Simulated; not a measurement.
# Mn3Al10 (P6_3/mmc): relaxation for a chemical potential

Wanted: Mn3Al10 (P6_3/mmc) at rest, in the settings of the defect cells.

Calculated with an electronic-structure code; plane-wave PAW DFT, r2SCAN; relaxation of a reference phase for chemical potentials; PAW set soft_1.

In doubt: warnings of the run leave room for a lower electronic state, so energies may not be the lowest and differences between runs may mislead.

## 1. The structure

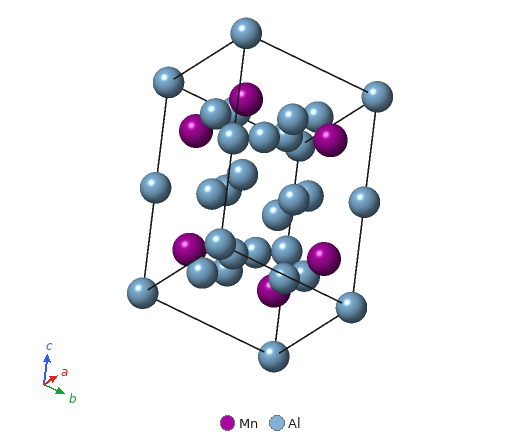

Start, viewed from a free direction; manganese purple, aluminium light blue. Some periodic images of atoms are drawn too.

## 2. Reference phase

Cell and atoms are relaxed together, until forces and stress fall under their thresholds.

The input, r2scan/input.yaml:

```yaml
crystal:
  lattice:
    - [7.4985769, 0.0, 0.0]
    - [-3.7492885, 6.4939581, 0.0]
    - [0.0, 0.0, 7.8283678]
  atoms:
    - { symbol: Mn, position: [0.11852738, 0.23705476, 0.25], spin: 4.0 }
    - { symbol: Mn, position: [0.88147262, 0.11852738, 0.75], spin: 4.0 }
    - { symbol: Mn, position: [0.23705476, 0.11852738, 0.75], spin: 4.0 }
    - { symbol: Mn, position: [0.76294524, 0.88147262, 0.25], spin: 4.0 }
    - { symbol: Mn, position: [0.11852738, 0.88147262, 0.25], spin: 4.0 }
    - { symbol: Mn, position: [0.88147262, 0.76294524, 0.75], spin: 4.0 }
    - { symbol: Al, position: [0.0, 0.0, 0.0] }
    - { symbol: Al, position: [0.0, 0.0, 0.5] }
    - { symbol: Al, position: [0.45647402, 0.91294803, 0.25] }
    - { symbol: Al, position: [0.54352598, 0.45647402, 0.75] }
    - { symbol: Al, position: [0.91294803, 0.45647402, 0.75] }
    - { symbol: Al, position: [0.08705197, 0.54352598, 0.25] }
    - { symbol: Al, position: [0.45647402, 0.54352598, 0.25] }
    - { symbol: Al, position: [0.54352598, 0.08705197, 0.75] }
    - { symbol: Al, position: [0.20248392, 0.40496783, 0.93725934] }
    - { symbol: Al, position: [0.79751608, 0.20248392, 0.43725934] }
    - { symbol: Al, position: [0.40496783, 0.20248392, 0.43725934] }
    - { symbol: Al, position: [0.59503217, 0.79751608, 0.93725934] }
    - { symbol: Al, position: [0.20248392, 0.79751608, 0.93725934] }
    - { symbol: Al, position: [0.79751608, 0.59503217, 0.06274066] }
    - { symbol: Al, position: [0.79751608, 0.20248392, 0.06274066] }
    - { symbol: Al, position: [0.79751608, 0.59503217, 0.43725934] }
    - { symbol: Al, position: [0.40496783, 0.20248392, 0.06274066] }
    - { symbol: Al, position: [0.59503217, 0.79751608, 0.56274066] }
    - { symbol: Al, position: [0.20248392, 0.40496783, 0.56274066] }
    - { symbol: Al, position: [0.20248392, 0.79751608, 0.56274066] }
magnetization:
  spin_polarized: true
basis:
  ecutwfc: 500
  xc_grid: 2
hamiltonian:
  xc: r2scan
  pseudopotentials: { kind: paw, paw: { folder: soft_1 } }
kpoints:
  mp_grid: { grid: [6, 6, 5] }
scf:
  occupations: { method: fermi_dirac, width: 0.05 }
  max_iter: 150
output:
  forces: true
  stress: true
relax:
  f_tol: 0.01
  max_steps: 60
  cell: {}
checkpoint:
  write: "../r2scan.run"
  compress: false
  write_wavefunctions: false
  write_every: 100000
```

On the command line:

```console
dft run input.yaml --threads 4 --pin off --max-ram 6594MiB --backend cpu --events-out ev --progress --plain --runs-dir out
```

Numbers of over 12 decimals in the logs are rounded to 6 here.

Log:

```text
[... repeated set-up lines and file paths are left out, and long positions are rounded to six places ...]
Engine: dft, aarch64-unknown-linux-gnu
Pseudopotentials: kind: paw
Pseudopotential: Mn, paw, valence charge 15, recommended cutoff 500 eV (meta_gga), soft_1/Mn.paw
Pseudopotential: Al, paw, valence charge 3, recommended cutoff 500 eV (meta_gga), soft_1/Al.paw
Functional definition: r2SCAN
  parameter k0 = 0.174
  parameter k1 = 0.065
  parameter a1 = 4.9479
  exchange = r2scan_x(k0 = k0, k1 = k1, a1 = a1)
  correlation = r2scan_c
Crystal: 26 atoms, lattice volume = 381.206 Å³
Basis set: ecut = 500 eV, 9695 PW (Γ), exchange–correlation on 120×120×120 points (8 copies of the dense FFT grid, shifted against one another)
Bands: 113, of which v1, the nominal top of the filled ones, is band 75 counted from 1 (74 counted from 0)
Symmetry: 24 space group operations
Space group: P63/mmc (ITA 194), of the structure as read, at distance tolerance 7.3e-5 Å
Magnetic group: BNS 194.263 (UNI 1493), of the structure as read, at distance tolerance 7.3e-5 Å
k-points: 21 of 180
Non-local potential: Mn, projectors of the file, l = 0: 3, l = 1: 2, l = 2: 3, l = 3: 1
Non-local potential: Al, projectors of the file, l = 0: 2, l = 1: 2, l = 2: 1
PAW form: soft (Blöchl's): semilocal exchange-correlation on the pseudo side does not see the compensation charge
PAW frozen core: Mn, regenerated for the run's functional (the file was generated under x = pbe(κ = 0.804, μ = 0.219515), c = pbe(β = 0.066725))
PAW frozen core: Al, regenerated for the run's functional (the file was generated under x = pbe(κ = 0.804, μ = 0.219515), c = pbe(β = 0.066725))
PAW one-centre angular grid: Mn, 590 points (default); XC on 160 Gauss nodes
PAW one-centre angular grid: Al, 302 points (default); XC on 160 Gauss nodes
Initial density: superposition of atomic densities (chi_scale 0.1, normalization cell)
Starting moments: Σ|m| = 24 μB on 6 of 26 sites
Initial wavefunctions: pseudopotential atomic-orbital guess
Functional: x = r2scan, c = r2scan; τ floored in thin density (d = 2e-4 eV/Å³)
SCF iter   1: F=—  HF=-34229.154839 eV  |F-HF|=—  |Δ(HF+E_count)|=         —  Δρ=3.32e-2 (↑3.32e-2 ↓2.87e-2)  dr2=1.06e1  dr2_τ=1.10e-1  dr2_m=2.27e0  M=16.862 μB ∫|m|=22.126 μB  β_m=1.00  ethr=3.10e-3  ⟨swp⟩=6.5  Hψ=20079  notcnv=0  defer=127
Mixer restart at iter 1: flushing history
preconditioner: auto → Kerker (q_TF=auto, 2.336 Å⁻¹)  [metal: Δε(μ)=0.000 eV  Ē_g=7.737 eV  σ=0.050 eV  W_gap=0.00  n_scr=82 (ndim 8)  ℏωp=19.2 eV  f_vac=0.000  D(μ)=10.77/eV (n_scr^D=70)]
spin=Collinear: Kerker preconditioning applied to the charge; magnetization (m = ρ↑ − ρ↓) channel mixes plain (no charge-response kernel on spin).
SCF iter   2: F=—  HF=-34231.398588 eV  |F-HF|=—  |Δ(HF+E_count)|=    2.24e0  Δρ=1.73e-2 (↑1.35e-2 ↓1.73e-2)  dr2=1.07e1  dr2_τ=7.89e-3  dr2_m=5.66e-2  M=15.316 μB ∫|m|=22.409 μB  β_m=1.00  ethr=3.10e-3  ⟨swp⟩=2.5  Hψ=8861  notcnv=0  defer=815  κ⁻¹=1.0e0(r=1)
SCF iter   3: F=—  HF=-34233.529497 eV  |F-HF|=—  |Δ(HF+E_count)|=    2.13e0  Δρ=1.63e-2 (↑1.20e-2 ↓1.63e-2)  dr2=9.82e0  dr2_τ=6.75e-3  dr2_m=6.97e-2  M=14.645 μB ∫|m|=22.084 μB  β_m=1.00  ethr=3.10e-3  ⟨swp⟩=2.0  Hψ=5396  notcnv=0  defer=816  κ⁻¹=3.3e-2(r=2)
SCF iter   4: F=—  HF=-34237.084780 eV  |F-HF|=—  |Δ(HF+E_count)|=    3.56e0  Δρ=9.71e-3 (↑6.99e-3 ↓9.71e-3)  dr2=3.93e0  dr2_τ=2.35e-3  dr2_m=6.60e-2  M=12.757 μB ∫|m|=19.767 μB  β_m=1.00  ethr=3.10e-3  ⟨swp⟩=2.8  Hψ=7444  notcnv=0  defer=834  κ⁻¹=1.9e-2(r=3)
SCF iter   5: F=—  HF=-34235.603790 eV  |F-HF|=—  |Δ(HF+E_count)|=    1.48e0  Δρ=8.03e-3 (↑8.03e-3 ↓6.37e-3)  dr2=3.72e-1  dr2_τ=6.13e-3  dr2_m=9.61e-3  M=11.139 μB ∫|m|=16.812 μB  β_m=1.00  ethr=2.62e-3  ⟨swp⟩=2.5  Hψ=7815  notcnv=0  defer=899  κ⁻¹=1.4e-3(r=4)
SCF iter   6: F=—  HF=-34237.003215 eV  |F-HF|=—  |Δ(HF+E_count)|=    1.40e0  Δρ=3.36e-3 (↑2.76e-3 ↓3.36e-3)  dr2=8.65e-2  dr2_τ=1.20e-3  dr2_m=5.38e-3  M=10.907 μB ∫|m|=16.548 μB  β_m=1.00  ethr=2.48e-4  ⟨swp⟩=2.3  Hψ=8893  notcnv=0  defer=912  κ⁻¹=5.2e-4(r=5)
SCF iter   7: F=—  HF=-34237.480963 eV  |F-HF|=—  |Δ(HF+E_count)|=         —  Δρ=6.48e-3 (↑6.48e-3 ↓3.22e-3)  dr2=5.89e-2  dr2_τ=1.26e-3  dr2_m=7.64e-2  M=10.856 μB ∫|m|=16.183 μB  β_m=1.00  ethr=5.77e-5  ⟨swp⟩=2.1  Hψ=8086  notcnv=0  defer=911
Mixer restart at iter 7: flushing history
SCF iter   8: F=—  HF=-34237.464387 eV  |F-HF|=—  |Δ(HF+E_count)|=   1.66e-2  Δρ=2.97e-3 (↑2.97e-3 ↓1.15e-3)  dr2=3.93e-2  dr2_τ=3.19e-4  dr2_m=7.96e-3  M=10.786 μB ∫|m|=15.911 μB  β_m=1.00  ethr=3.92e-5  ⟨swp⟩=1.6  Hψ=6731  notcnv=0  defer=901  κ⁻¹=1.0e0(r=1)
SCF iter   9: F=—  HF=-34237.491589 eV  |F-HF|=—  |Δ(HF+E_count)|=   2.72e-2  Δρ=1.10e-3 (↑1.10e-3 ↓9.18e-4)  dr2=1.46e-2  dr2_τ=6.04e-5  dr2_m=1.11e-4  M=10.730 μB ∫|m|=15.693 μB  β_m=1.00  ethr=2.62e-5  ⟨swp⟩=1.5  Hψ=5839  notcnv=0  defer=900  κ⁻¹=6.3e-2(r=2)
SCF iter  10: F=—  HF=-34237.531776 eV  |F-HF|=—  |Δ(HF+E_count)|=   4.02e-2  Δρ=3.75e-4 (↑3.75e-4 ↓3.49e-4)  dr2=1.12e-3  dr2_τ=1.11e-5  dr2_m=2.97e-5  M=10.671 μB ∫|m|=15.516 μB  β_m=1.00  ethr=9.72e-6  ⟨swp⟩=2.0  Hψ=8175  notcnv=0  defer=901  κ⁻¹=2.8e-3(r=3)
[...]
relax step   3: F+E_penalty+E_count = -34237.53791968 eV  Δ(F+E_penalty+E_count) = -1.981e-4 eV  max|allowed force component| = 8.030e-3 eV/Å  Δτ_max = 0.0000 Å  P = -0.009 GPa  Ω = 382.207 Å³  stress off target by 2.39e-2 GPa  SCF on the basis re-selected at this cell (its energy is not comparable with the rows above)  (13 SCF iters)
basis re-selected at this cell: Δ(F+E_penalty+E_count) = -1.981e-4 eV, ΔP = +0.000 GPa vs the last step (what re-selecting the basis moved, of the pressure what is left beyond the Pulay correction that the steps carried, after the strain that the cell walked [...]
WARN: an SCF from antiferromagnetic starting moments (-4.00, 4.00, 4.00, -4.00, -4.00, 4.00, 0.00, 0.00, 0.00, 0.00, 0.00, 0.00, 0.00, 0.00, 0.00, 0.00, 0.00, 0.00, 0.00, 0.00, 0.00, 0.00, 0.00, 0.00, 0.00, 0.00 Bohr magnetons, atom by atom) was not made, by [...]
SCF converged after 13 iterations
Stability not checked: this state was not tested for a lower state beside it, because the mixer in use, unlike msr1, does not test its closes by its own steps (another_mixer; see scf.mixing.algorithm and scf.lower_state_search)
Magnetization: 10.6354 μB (80.3177 up, 69.6823 down)
Absolute magnetization: 15.4744 μB (∫|ρ↑−ρ↓|, with the PAW one-centre terms)
Spin contamination: 1.4116 ħ² per cell (⟨S²⟩ above its minimum at these occupations)
Per-site moments (μB) at R_I (Å): [(2.034046, 1.001015), (2.034046, 1.001015), (2.034046, 1.001015), [... 23 left out ...]
Free energy (F): -34237.537920 eV
Harris-Foulkes:  -34237.537920 eV  (|F-HF|=2.91e-11)
Internal energy: -34237.469812 eV  (E = F + TS)
E sigma→0 (E₀):  -34237.503866 eV
Entropy (-TS):   -0.068108 eV (-2.620 meV/atom)
Fermi energy:    10.139693 eV
--- Per-component energies (eV) ---
  E_band       = -1619.937837
  E_kinetic    = 2403.792281
  E_local      = -21132.557163  (includes V_loc(G=0)·N_el)
  E_nonlocal   = 2952.811810
  E_hartree    = 8960.985189
  E_xc         = -1338.893588
  E_vxc        = -1571.842065  (∫ρ·V_xc dr)
  E_paw        = -17538.079530  (= ΣΔE_a)
  E_vpaw       = -2286.879183  (= ΣTr[D̂ρ^β])
  E_aug_tail   = 0.000490  (compensation charges beyond the density's cutoff)
  E_vtau       = 92.764298  (kinetic-family band-sum trace: ∫τ·v_τ [+ j·A + Jᵃ·Aᵃ] dr)
  E_ewald      = -8542.628886
  E_core_change = -2.900416  (= ΣΔE_core)
  E_smearing   = -0.068108  (= −TS)
  E_closure    = -0.000000  (closes the sum)
  Σ components = -34237.537920   (vs F -34237.537920, Δ=0.00e0)
--- Forces (eV/Å), atoms counted from 1 ---
  atom   1  Mn     0.00000000    -0.00068172     0.00000000
  atom   2  Mn     0.00059038    -0.00034086     0.00000000
  atom   3  Mn    -0.00059038    -0.00034086     0.00000000
  atom   4  Mn     0.00059038     0.00034086     0.00000000
  atom   5  Mn    -0.00059038     0.00034086     0.00000000
  atom   6  Mn    -0.00000000     0.00068172     0.00000000
  atom   7  Al    -0.00000000     0.00000000     0.00000000
  atom   8  Al    -0.00000000    -0.00000000     0.00000000
  atom   9  Al    -0.00000000     0.00113388     0.00000000
  atom  10  Al    -0.00098197     0.00056694     0.00000000
  atom  11  Al     0.00098197     0.00056694     0.00000000
  atom  12  Al    -0.00098197    -0.00056694     0.00000000
  atom  13  Al     0.00098197    -0.00056694     0.00000000
  atom  14  Al     0.00000000    -0.00113388     0.00000000
  atom  15  Al    -0.00000000     0.00803044     0.00019876
  atom  16  Al    -0.00695457     0.00401522     0.00019876
  atom  17  Al     0.00695457     0.00401522     0.00019876
  atom  18  Al    -0.00695457    -0.00401522     0.00019876
  atom  19  Al     0.00695457    -0.00401522     0.00019876
  atom  20  Al     0.00000000    -0.00803044    -0.00019876
  atom  21  Al    -0.00695457     0.00401522    -0.00019876
  atom  22  Al     0.00000000    -0.00803044     0.00019876
  atom  23  Al     0.00695457     0.00401522    -0.00019876
  atom  24  Al    -0.00695457    -0.00401522    -0.00019876
  atom  25  Al    -0.00000000     0.00803044    -0.00019876
  atom  26  Al     0.00695457    -0.00401522    -0.00019876
  max |Σ_I F_I| component: 9.54e-18 eV/Å
--- Stress (GPa, compression-positive) ---
       -0.001833       0.000000       0.000000
        0.000000      -0.001833       0.000000
        0.000000       0.000000      -0.023903
  P = ⅓ Tr σ = -0.0092 GPa (-0.092 kbar)
--- Relaxed structure (2 steps of the walk, 2 accepted, 1 SCFs on fresh bases) ---
  F+E_penalty+E_count = -34237.53791968 eV   max|allowed force component| = 8.030e-3 eV/Å   (the final SCF, on the basis selected at the relaxed cell)
  cell:  # Å, volume = 382.2072 Å³
    - [7.503243, 2.8885478478657942e-8, 0.0]
    - [-3.751622, 6.497999, 0.0]
    - [0.0, 0.0, 7.839171]
  atoms:
    - { symbol: Mn, position: [0.118509, 0.237019, 0.250000] }
    - { symbol: Mn, position: [0.881491, 0.118509, 0.750000] }
    - { symbol: Mn, position: [0.237019, 0.118509, 0.750000] }
    - { symbol: Mn, position: [0.762981, 0.881491, 0.250000] }
    - { symbol: Mn, position: [0.118509, 0.881491, 0.250000] }
    - { symbol: Mn, position: [0.881491, 0.762981, 0.750000] }
    - { symbol: Al, position: [0, 0, 0] }
    - { symbol: Al, position: [0, 0, 0.500000] }
    - { symbol: Al, position: [0.456713, 0.913425, 0.250000] }
    - { symbol: Al, position: [0.543287, 0.456713, 0.750000] }
    - { symbol: Al, position: [0.913425, 0.456713, 0.750000] }
    - { symbol: Al, position: [0.086575, 0.543287, 0.250000] }
    - { symbol: Al, position: [0.456713, 0.543287, 0.250000] }
    - { symbol: Al, position: [0.543287, 0.086575, 0.750000] }
    - { symbol: Al, position: [0.202239, 0.404478, 0.937370] }
    - { symbol: Al, position: [0.797761, 0.202239, 0.437370] }
    - { symbol: Al, position: [0.404478, 0.202239, 0.437370] }
    - { symbol: Al, position: [0.595522, 0.797761, 0.937370] }
    - { symbol: Al, position: [0.202239, 0.797761, 0.937370] }
    - { symbol: Al, position: [0.797761, 0.595522, 0.062630] }
    - { symbol: Al, position: [0.797761, 0.202239, 0.062630] }
    - { symbol: Al, position: [0.797761, 0.595522, 0.437370] }
    - { symbol: Al, position: [0.404478, 0.202239, 0.062630] }
    - { symbol: Al, position: [0.595522, 0.797761, 0.562630] }
    - { symbol: Al, position: [0.202239, 0.404478, 0.562630] }
    - { symbol: Al, position: [0.202239, 0.797761, 0.562630] }
```

The job ended after 4.4 min (4 threads of Arm Neoverse V2, shared host; peak memory 2.8 GiB; 17 min of CPU time).

The steps of the relaxation:

| step | energy less that of the first step (eV) | largest force component (eV/Å) | pressure (GPa) | volume (Å³) |
| --- | --- | --- | --- | --- |
| 1 | 0.0000 | 0.0270 | 0.25 | 381.21 |
| 2 | -0.0010 | 0.0080 | -0.01 | 382.21 |
| 3* | -0.0012 | 0.0080 | -0.01 | 382.21 |

Relaxation steps marked * repeat the geometry before them on a plane-wave basis chosen anew for their cell, so energy and pressure can jump there.

The run keeps the 24 symmetry operations that it works with, so distortions that break them were not tested.

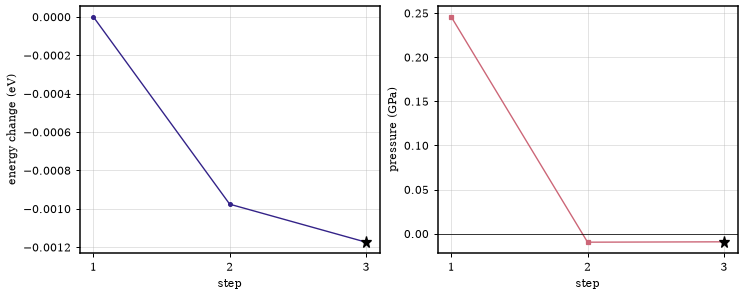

Energy and pressure along the relaxation. Stars mark steps on a basis chosen anew.

| conventional cell, symmetrised | before | after | change |
| --- | --- | --- | --- |
| a (Å) | 7.499 | 7.503 | +0.1 % |
| b (Å) | 7.499 | 7.503 | +0.1 % |
| c (Å) | 7.828 | 7.839 | +0.1 % |
| volume (Å³/atom) | 14.66 | 14.70 | +0.3 % |

Final coordinates:

```
Mn Al
1.0
     7.50324    0.00000    0.00000
    -3.75162    6.49800    0.00000
     0.00000    0.00000    7.83917
Mn Al
6 20
Cartesian
  0.0000 1.5401 1.9598
  6.1694 0.7701 5.8794
  1.3338 0.7701 5.8794
  2.4178 5.7279 1.9598
  -2.4178 5.7279 1.9598
  3.7516 4.9579 5.8794
  0.0000 0.0000 0.0000
  0.0000 0.0000 3.9196
  0.0000 5.9354 1.9598
  2.3630 2.9677 5.8794
  5.1402 2.9677 5.8794
  -1.3886 3.5303 1.9598
  1.3886 3.5303 1.9598
  3.7516 0.5626 5.8794
  0.0000 2.6283 7.3482
  5.2271 1.3141 3.4286
  2.2762 1.3141 3.4286
  1.4755 5.1839 7.3482
  -1.4755 5.1839 7.3482
  3.7516 3.8697 0.4910
  5.2271 1.3141 0.4910
  3.7516 3.8697 3.4286
  2.2762 1.3141 0.4910
  1.4755 5.1839 4.4106
  0.0000 2.6283 4.4106
  -1.4755 5.1839 4.4106
```

This step gave:

```yaml
total_moment: 10.64 μB
integral_of_the_absolute_spin_density: 15.47 μB
spin_contamination: 1.412
energy_per_atom_on_the_program_s_zero: -1316.8271 eV
```

Site moment by element, in μB:

| element | atoms | mean | spread (r.m.s.) | least | largest |
| --- | --- | --- | --- | --- | --- |
| Mn | 6 | 2.03 | 0.00 | 2.03 | 2.03 |
| Al | 20 | -0.06 | 0.00 | -0.07 | -0.06 |

The atoms farthest from the mean of their element:

| atom | x, y, z (Å) | site moment (μB) |
| --- | --- | --- |
| Al14 | 3.75, 0.56, 5.88 | -0.06 |
| Al9 | 0.00, 5.94, 1.96 | -0.06 |
| Al11 | 5.14, 2.97, 5.88 | -0.06 |
| Al12 | -1.39, 3.53, 1.96 | -0.06 |
| Al13 | 1.39, 3.53, 1.96 | -0.06 |
| Al10 | 2.36, 2.97, 5.88 | -0.06 |
| Al8 | 0.00, 0.00, 3.92 | -0.07 |
| Al7 | 0.00, 0.00, 0.00 | -0.07 |

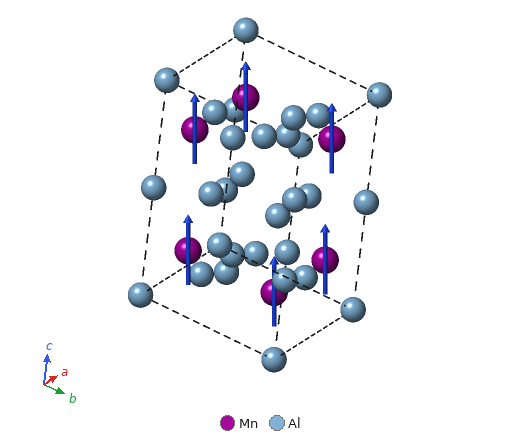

Site moment as arrows, the longest 2.03 μB. Up and down stand for the sign. Arrows give size and sign along the axis of quantisation, drawn up and down the page. Some periodic images of atoms are drawn too.

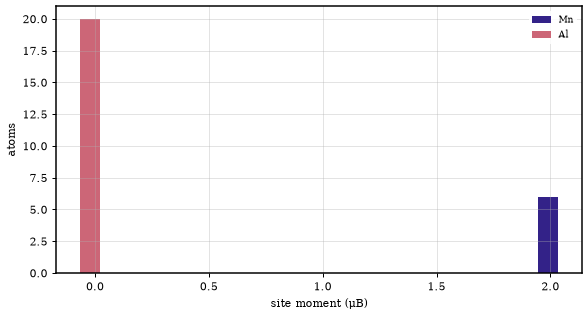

Site moment as a stacked histogram.

## 3. Results

```yaml
formation_energy_from_mn_gamma_mn_layered_antiferromagnet_and_al_fcc: -0.209 eV/atom
volume_per_atom_start_and_end: 14.66 and 14.70 Å³
cell_vectors_at_the_end_lengths: 7.503, 7.503, 7.839 Å
total_moment_per_atom: 0.41 μB
```

In words: The cell grew by 0.3 % in volume. The energy per atom is on the program's own zero and has a meaning only in differences between runs alike. One magnetic start was tried, so a lower magnetic order may exist.

[Logs are printed without paths, hosts, clocks, repeated set-up lines and the standing remarks that a program may print on its own settings, such as how far it seeks lower states.]

[Elemental Th, Pa, Ac and Ra were run at their measured lattice, without relaxation.]

[Hosts, paths, dates, database ids (printed as entryN), source tags and the programs' standing remarks are cut or masked in the printed files.]
